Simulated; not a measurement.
**CH₂FGaOS: one molecule under many settings**

Aim: run CH₂FGaOS under a spread of inputs, and see what each costs and gives.

Computed with an electronic-structure code, Gaussian basis. Level: the settings change from run to run.

**1. The geometry**

An earlier PBE0-D4 in a triple-zeta def2 set relaxation fixed the geometry.

SMILES `O[C](=S)[GaH][F]`, 7 atoms, charge 0, spin multiplicity 1.

Atoms are counted from 1 here; the program's logs count them from 0.

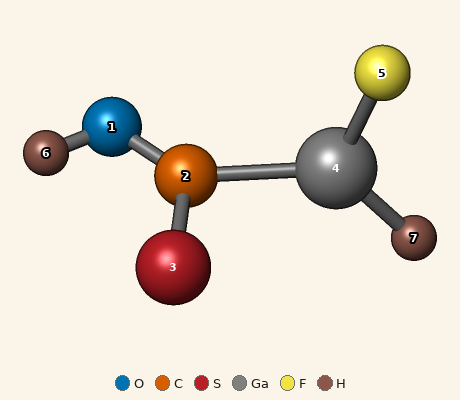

The geometry (oxygen blue, carbon orange, sulfur red, gallium grey, fluorine yellow, hydrogen brown); atoms are numbered from 1 in the order of the file.

**2. wB97X/def2-SVPD**

This run has charge -1, multiplicity 2, atoms shaken by 0.03 Å, finite nuclei, high accuracy.

in.yaml reads:

```yaml
crystal:
  periodic: [false, false, false]
  atoms:
    - {symbol: O, position_ang: [-0.330744, -0.148270, 1.818567]}
    - {symbol: C, position_ang: [0.103130, -0.220181, 0.562687]}
    - {symbol: S, position_ang: [1.635105, -0.727285, 0.156220]}
    - {symbol: Ga, position_ang: [-0.474603, 0.207940, -1.138290]}
    - {symbol: F, position_ang: [-0.223249, 1.956590, -1.568254]}
    - {symbol: H, position_ang: [0.357584, -0.453156, 2.481929]}
    - {symbol: H, position_ang: [-1.073436, -0.628351, -2.272315]}
basis:
  gaussian: {orbitals: def2-SVPD, nuclear_model: gaussian}
total_charge: -1
magnetization: {spin_polarized: true, initial_magnetization: 1}
hamiltonian: {xc: {name: wB97X}}
accuracy: high
output: {forces: true}
```

Started as:

```bash
$ dft run in.yaml --threads 4 --pin off --events-out ev --progress --plain --max-ram 10444MiB
```

Output:

```text
Functional definition: wB97X
  name "wB97X"
  cite "Chai & Head-Gordon, J. Chem. Phys. 128, 084106 (2008) doi:10.1063/1.2834918"
  cite "Becke, J. Chem. Phys. 107, 8554 (1997) doi:10.1063/1.475007"
  parameter omega = 0.3/bohr
  parameter cx = 0.157706
  parameter cx1 = 0.726479
  parameter cx2 = 1.04760
  parameter cx3 = -5.70635
  parameter cx4 = 13.2794
  parameter css1 = -4.33879
  parameter css2 = 18.2308
  parameter css3 = -31.7430
  parameter css4 = 17.2901
  parameter cos1 = 2.37031
  parameter cos2 = -11.3995
  parameter cos3 = 6.58405
  parameter cos4 = -3.78132
  # The coefficients of nought are those of the uniform gas.
  exchange = spin_sum(e_x_unif_sr(omega)*poly(b97_u_x, 1 - cx, cx1, cx2, cx3, cx4)) + cx*exact_x_sr(omega)
      + exact_x_lr(omega)
  correlation = spin_sum(e_c_pw_same_spin*poly(b97_u_same, 1, css1, css2, css3, css4))
      + integral(e_c_pw_opposite_spin*poly(b97_u_opposite, 1, cos1, cos2, cos3, cos4))
2869 factors; integrals over basis functions are off by at most 4.2e-9 eV
593 factors; integrals over basis functions are off by at most 2.2e-9 eV
mean field evaluation 1: about -69031.6866 eV, gradient 2.2e1 eV
mean field evaluation 2: about -69032.3204 eV, gradient 2.3e1 eV
mean field evaluation 4: about -69033.6454 eV, gradient 1.3e0 eV
mean field evaluation 8: about -69033.7602 eV, gradient 1.3e-1 eV
mean field evaluation 16: about -69033.7606 eV, gradient 2.0e-3 eV
mean field evaluation 32: about -69033.7606 eV, gradient 8.3e-7 eV
mean field -69033.76061206 eV, -2536.9439097297 hartree, gradient 2.1e-8 eV, S^2 0.756774; 0 other end points of the search recorded, 0 dependent functions left out
the calculation of the forces begins
reference -69033.76060894 eV, -2536.9439096150 hartree; 37, 36 occupied and 110, 111 virtual orbitals, 2869 factors
Total energy: -69033.76060894 eV, -2536.9439096150 hartree
Atom 0 at    -0.330744    -0.148270     1.818567 Å, force    -0.115793    -0.199489     3.451771 eV/Å
Atom 1 at     0.103130    -0.220181     0.562687 Å, force    -0.860161     0.120419    -0.515917 eV/Å
Atom 2 at     1.635105    -0.727285     0.156220 Å, force     2.086093    -0.769452    -0.624526 eV/Å
Atom 3 at    -0.474603     0.207940    -1.138290 Å, force     0.161283     0.292929     0.145463 eV/Å
Atom 4 at    -0.223249     1.956590    -1.568254 Å, force    -0.180955     0.169008    -0.405872 eV/Å
Atom 5 at     0.357584    -0.453156     2.481929 Å, force    -0.924347     0.463711    -1.531953 eV/Å
Atom 6 at    -1.073436    -0.628351    -2.272315 Å, force    -0.166121    -0.077127    -0.518966 eV/Å
Dipole moment:    -0.598765    -0.092011    -0.025581 e Å
```

Run time: 49 s. Hardware: 4 threads of Arm Neoverse V1, shared host; peak memory 1.7 GiB.

Largest force 3.459 eV/Å, ⟨S²⟩ 0.757.

**3. wB97/6-31G**

Set apart from the defaults: atoms shaken by 0.03 Å.

in.yaml reads:

```yaml
crystal:
  periodic: [false, false, false]
  atoms:
    - {symbol: O, position_ang: [-0.291722, -0.136906, 1.764915]}
    - {symbol: C, position_ang: [0.112317, -0.238753, 0.585608]}
    - {symbol: S, position_ang: [1.661181, -0.767139, 0.164209]}
    - {symbol: Ga, position_ang: [-0.483425, 0.303839, -1.201280]}
    - {symbol: F, position_ang: [-0.257547, 1.910421, -1.557315]}
    - {symbol: H, position_ang: [0.311714, -0.491624, 2.412392]}
    - {symbol: H, position_ang: [-1.096142, -0.649896, -2.290839]}
basis:
  gaussian: {orbitals: 6-31G}
hamiltonian: {xc: {name: wB97}}
output: {forces: true}
```

Same command.

Output:

```text
Functional definition: wB97
  name "wB97"
  cite "Chai & Head-Gordon, J. Chem. Phys. 128, 084106 (2008) doi:10.1063/1.2834918"
  cite "Becke, J. Chem. Phys. 107, 8554 (1997) doi:10.1063/1.475007"
  parameter omega = 0.4/bohr
  parameter cx1 = 1.13116
  parameter cx2 = -2.74915
  parameter cx3 = 12.0900
  parameter cx4 = -5.71642
  parameter css1 = -2.55352
  parameter css2 = 11.8926
  parameter css3 = -26.9452
  parameter css4 = 17.0927
  parameter cos1 = 3.99051
  parameter cos2 = -17.0066
  parameter cos3 = 1.07292
  parameter cos4 = 8.88211
  # The coefficients of nought are those of the uniform gas.
  exchange = spin_sum(e_x_unif_sr(omega)*poly(b97_u_x, 1, cx1, cx2, cx3, cx4)) + exact_x_lr(omega)
  correlation = spin_sum(e_c_pw_same_spin*poly(b97_u_same, 1, css1, css2, css3, css4))
      + integral(e_c_pw_opposite_spin*poly(b97_u_opposite, 1, cos1, cos2, cos3, cos4))
999 factors; their error is unknown
306 factors; integrals over basis functions are off by at most 1.2e-5 eV
mean field evaluation 1: about -69033.5417 eV, gradient 4.7e1 eV
mean field evaluation 2: about -69033.1222 eV, gradient 5.6e1 eV
mean field evaluation 4: about -69037.6819 eV, gradient 2.2e0 eV
mean field evaluation 8: about -69037.6936 eV, gradient 4.9e-2 eV
mean field evaluation 16: about -69037.6392 eV, gradient 1.1e-4 eV
mean field -69037.63924621 eV, -2537.0864469054 hartree, gradient 4.4e-5 eV, S^2 0.000000; 0 other end points of the search recorded, 0 dependent functions left out
the calculation of the forces begins
reference -69037.63923241 eV, -2537.0864463983 hartree; 36, 36 occupied and 37, 37 virtual orbitals, 999 factors
Total energy: -69037.63923241 eV, -2537.0864463983 hartree
Atom 0 at    -0.291722    -0.136906     1.764915 Å, force    -2.780030     0.627150     3.091945 eV/Å
Atom 1 at     0.112317    -0.238753     0.585608 Å, force     1.596279     0.209936    -4.617784 eV/Å
Atom 2 at     1.661181    -0.767139     0.164209 Å, force     0.405062    -0.354587    -0.134978 eV/Å
Atom 3 at    -0.483425     0.303839    -1.201280 Å, force    -0.910115    -3.689083     0.620170 eV/Å
Atom 4 at    -0.257547     1.910421    -1.557315 Å, force     0.480826     3.329380    -0.726246 eV/Å
Atom 5 at     0.311714    -0.491624     2.412392 Å, force     0.972166    -0.435063     1.377080 eV/Å
Atom 6 at    -1.096142    -0.649896    -2.290839 Å, force     0.235812     0.312266     0.389812 eV/Å
Dipole moment:    -0.317678    -0.341857     0.443515 e Å
```

Run time: 2.1 s. Hardware: 4 threads of Arm Neoverse V1, shared host.

Largest force 4.890 eV/Å, dipole 3.09 D.

**4. revPBE0/def2-TZVP**

Set apart from the defaults: multiplicity 3, density fitting with def2-universal-jkfit, D3(BJ) with three-body dispersion, high accuracy.

in.yaml reads:

```yaml
crystal:
  periodic: [false, false, false]
  atoms:
    - {symbol: O, position_ang: [-0.340455, -0.159093, 1.813485]}
    - {symbol: C, position_ang: [0.141425, -0.220298, 0.598478]}
    - {symbol: S, position_ang: [1.632976, -0.750153, 0.169253]}
    - {symbol: Ga, position_ang: [-0.482801, 0.274148, -1.187577]}
    - {symbol: F, position_ang: [-0.229915, 1.975635, -1.545730]}
    - {symbol: H, position_ang: [0.331892, -0.478619, 2.443473]}
    - {symbol: H, position_ang: [-1.053122, -0.641620, -2.291373]}
basis:
  gaussian: {orbitals: def2-TZVP, fitting: {mean_field: def2-universal-jkfit}}
magnetization: {spin_polarized: true, initial_magnetization: 2}
hamiltonian: {xc: {name: revPBE0}, dispersion: d3bjatm}
accuracy: high
output: {forces: true}
```

The command is unchanged.

Output:

```text
Functional definition: revPBE0
  name "revPBE0"
  cite "Zhang & Yang, Phys. Rev. Lett. 80, 890 (1998) doi:10.1103/PhysRevLett.80.890"
  cite "Adamo & Barone, J. Chem. Phys. 110, 6158 (1999) doi:10.1063/1.478522"
  cite "Perdew, Burke & Ernzerhof, Phys. Rev. Lett. 77, 3865 (1996) doi:10.1103/PhysRevLett.77.3865"
  parameter a = 0.25
  parameter kappa = 1.245
  parameter beta = 0.06672455060314922
  exchange = (1 - a)*pbe_x(kappa = kappa, mu = beta*pi^2/3) + a*exact_x
  correlation = pbe_c(beta = beta)
659 factors; integrals over basis functions are off by at most 1.6e0 eV
mean field evaluation 1: about -69031.2522 eV, gradient 4.7e1 eV
mean field evaluation 2: about -69000.6118 eV, gradient 9.6e1 eV
mean field evaluation 4: about -69038.9857 eV, gradient 5.9e0 eV
mean field evaluation 8: about -69039.1051 eV, gradient 1.5e-1 eV
mean field evaluation 16: about -69039.1037 eV, gradient 1.5e-3 eV
mean field evaluation 32: about -69039.1037 eV, gradient 2.0e-7 eV
mean field -69039.10369642 eV, -2537.1402644583 hartree, gradient 4.1e-8 eV, S^2 2.013612; 2 other end points of the search recorded, 0 dependent functions left out
the calculation of the forces begins
reference -69039.10369999 eV, -2537.1402645893 hartree; 37, 35 occupied and 153, 155 virtual orbitals, 659 factors
Total energy: -69039.42441630 eV, -2537.1520506963 hartree
Atom 0 at    -0.340455    -0.159093     1.813485 Å, force    -1.111192     0.198551     2.614392 eV/Å
Atom 1 at     0.141425    -0.220298     0.598478 Å, force     0.310789    -0.105133    -1.029192 eV/Å
Atom 2 at     1.632976    -0.750153     0.169253 Å, force     1.691721    -0.601184    -0.851186 eV/Å
Atom 3 at    -0.482801     0.274148    -1.187577 Å, force    -0.163984     0.128582    -0.226764 eV/Å
Atom 4 at    -0.229915     1.975635    -1.545730 Å, force    -0.093416     0.136130    -0.081810 eV/Å
Atom 5 at     0.331892    -0.478619     2.443473 Å, force    -0.543547     0.246511    -0.343288 eV/Å
Atom 6 at    -1.053122    -0.641620    -2.291373 Å, force    -0.090371    -0.003456    -0.082151 eV/Å
Dipole moment:    -0.029852    -0.463726     0.322641 e Å
```

Wall time 12 s (4 threads of Arm Neoverse V1, shared host); peak memory 0.55 GiB.

Largest force 2.848 eV/Å, dipole 2.72 D, ⟨S²⟩ 2.014.

**5. wB97X-V/def2-TZVPD**

Set apart from the defaults: charge +1, multiplicity 2, density fitting with cc-pVTZ-jkfit.

in.yaml, as its differences from that of step 4:

```diff
@@ -11,6 +11,6 @@
 basis:
-  gaussian: {orbitals: def2-TZVP, fitting: {mean_field: def2-universal-jkfit}}
-magnetization: {spin_polarized: true, initial_magnetization: 2}
-hamiltonian: {xc: {name: revPBE0}, dispersion: d3bjatm}
-accuracy: high
+  gaussian: {orbitals: def2-TZVPD, fitting: {mean_field: cc-pVTZ-jkfit}}
+total_charge: 1
+magnetization: {spin_polarized: true, initial_magnetization: 1}
+hamiltonian: {xc: {name: wB97X-V}}
 output: {forces: true}
```

Same command.

Output:

```text
Functional definition: wB97X-V
  name "wB97X-V"
  cite "Mardirossian & Head-Gordon, Phys. Chem. Chem. Phys. 16, 9904 (2014) doi:10.1039/C3CP54374A"
  cite "Becke, J. Chem. Phys. 107, 8554 (1997) doi:10.1063/1.475007"
  cite "Vydrov & Van Voorhis, J. Chem. Phys. 133, 244103 (2010) doi:10.1063/1.3521275"
  parameter omega = 0.3/bohr
  parameter cx = 0.167
  parameter cx1 = 0.603
  parameter cx2 = 1.194
  parameter css0 = 0.556
  parameter css1 = -0.257
  parameter cos0 = 1.219
  parameter cos1 = -1.850
  parameter b = 6.0
  parameter c = 0.01
  exchange = spin_sum(e_x_unif_sr(omega)*poly(b97_u_x, 1 - cx, cx1, cx2)) + cx*exact_x_sr(omega) + exact_x_lr(omega)
  correlation = spin_sum(e_c_pw_same_spin*poly(b97_u_same, css0, css1))
      + integral(e_c_pw_opposite_spin*poly(b97_u_opposite, cos0, cos1)) + vv10(b, c)
625 factors; integrals over basis functions are off by at most 8.4e-1 eV
625 factors; integrals over basis functions are off by at most 5.3e-3 eV
mean field evaluation 1: about -69020.3824 eV, gradient 6.1e1 eV
mean field evaluation 2: about -68986.5922 eV, gradient 1.1e2 eV
mean field evaluation 4: about -69032.2012 eV, gradient 6.9e0 eV
mean field evaluation 8: about -69032.4407 eV, gradient 3.2e-1 eV
mean field evaluation 16: about -69032.4533 eV, gradient 1.2e-2 eV
mean field evaluation 32: about -69032.3558 eV, gradient 2.0e0 eV
mean field -69032.45331124 eV, -2536.8958673107 hartree, gradient 3.5e-5 eV, S^2 0.757505; 2 other end points of the search recorded, 0 dependent functions left out
the calculation of the forces begins
reference -69032.45330880 eV, -2536.8958672210 hartree; 36, 35 occupied and 199, 200 virtual orbitals, 625 factors
Total energy: -69032.45330880 eV, -2536.8958672210 hartree
Atom 0 at    -0.340455    -0.159093     1.813485 Å, force     0.050369     0.123845    -1.400138 eV/Å
Atom 1 at     0.141425    -0.220298     0.598478 Å, force     1.580738    -0.734489     2.632453 eV/Å
Atom 2 at     1.632976    -0.750153     0.169253 Å, force    -0.080387     0.022715     0.026337 eV/Å
Atom 3 at    -0.482801     0.274148    -1.187577 Å, force    -1.448499     1.419863    -2.546351 eV/Å
Atom 4 at    -0.229915     1.975635    -1.545730 Å, force     0.061800    -0.810060     0.574787 eV/Å
Atom 5 at     0.331892    -0.478619     2.443473 Å, force    -0.266206     0.054923     0.379341 eV/Å
Atom 6 at    -1.053122    -0.641620    -2.291373 Å, force     0.102187    -0.076797     0.333570 eV/Å
Dipole moment:     0.452307    -0.957049     0.947722 e Å
```

It took 23 s on 4 threads of Arm Neoverse V1, shared host; peak memory 1 GiB.

Largest force 3.255 eV/Å, ⟨S²⟩ 0.758.

[end of part 1 of 2]
